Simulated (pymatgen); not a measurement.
# X-ray and neutron powder patterns of TiBe₂

TiBe₂ (space group Fd3̄m, No. 227), with a = 6.438 Å (computed by DFT). The two patterns below are simulations from the same structure, for Cu Kα₁ radiation (1.5406 Å) and neutrons of 1.594 Å (without magnetic scattering). The axis Q = 4π sin θ/λ doesn’t depend on the wavelength, so lines of the same planes stand at the same place.

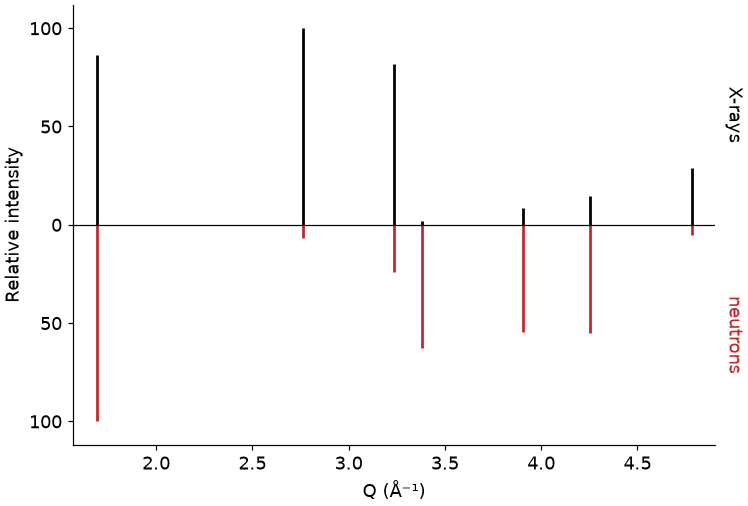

In the range that both cover, (220) (d = 2.276 Å) is the strongest line with X-rays and (111) (d = 3.717 Å) with neutrons. (222) goes from 2 % with X-rays to 63 % with neutrons. (220) goes from 100 % with X-rays to 7 % with neutrons. X-rays scatter from electrons, so Ti with 22 of them outweighs Be with 4, and the atoms' scattering falls off towards high Q. Neutrons scatter from nuclei, without such a fall-off, and with scattering lengths that have nothing to do with the number of electrons: −3.4 fm for Ti and 7.8 fm for Be. The negative sign of Ti means a phase opposite to that of the other nuclei. Both patterns are scaled to their strongest line in the range shown; lines under about 1 % are missing. The structure is taken as given: this run doesn't tell whether it is the form that the compound takes at room conditions.

Wall times of the underlying runs (pymatgen, TiBe2), all on 1 thread of Arm Neoverse V2, shared host:

| run | wall time |
| --- | --- |
| X-ray powder pattern | 1.3 s |
| neutron powder pattern | 1.3 s |
